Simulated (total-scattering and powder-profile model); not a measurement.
# Reading crystallite size from peak widths: EuMg₂Sb₂

EuMg₂Sb₂, trigonal, space group P3̄m1 (No. 164), a = 4.695 Å and c = 7.724 Å. The lines were simulated for Cu Kα₁ radiation with everything equal but the crystallites: large ones, ones of 100 nm and 50 nm, and ones with a microstrain of 0.4 %. The left panel shows the shape that the simulation gives one line, without its neighbours; the right one shows the widths of all lines.

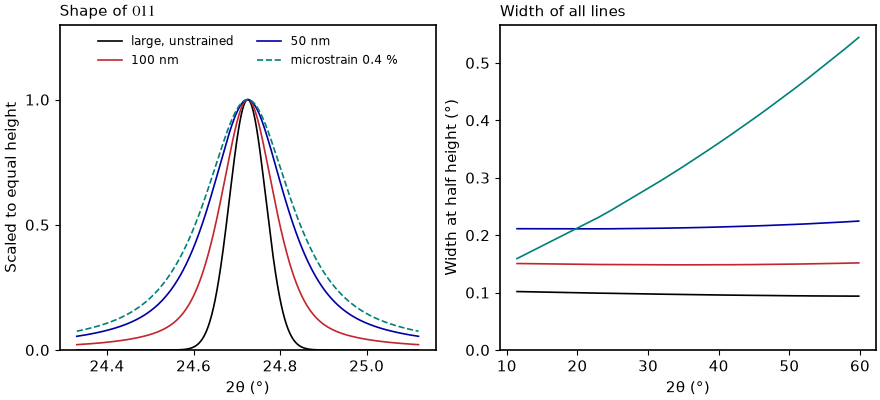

(011) at 24.7° is 0.099° wide for large, unstrained crystallites, which is the instrument's share, and 0.211° for crystallites of 50 nm. Scherrer's formula D = 0.9λ/(β cos θ), with the difference of 0.112° as β, gives 72 nm against the 50 nm put in; the two widths don't simply add, since the instrument's part is Gaussian and that of the size Lorentzian. Microstrain, a spread of the lattice constants, broadens lines by 4ε tan θ and so acts most at high angles (0.159° to 0.544° wide over this range at 0.4 %), while the size broadens them by 1/cos θ, nearly evenly at low angles. That difference tells the two apart.
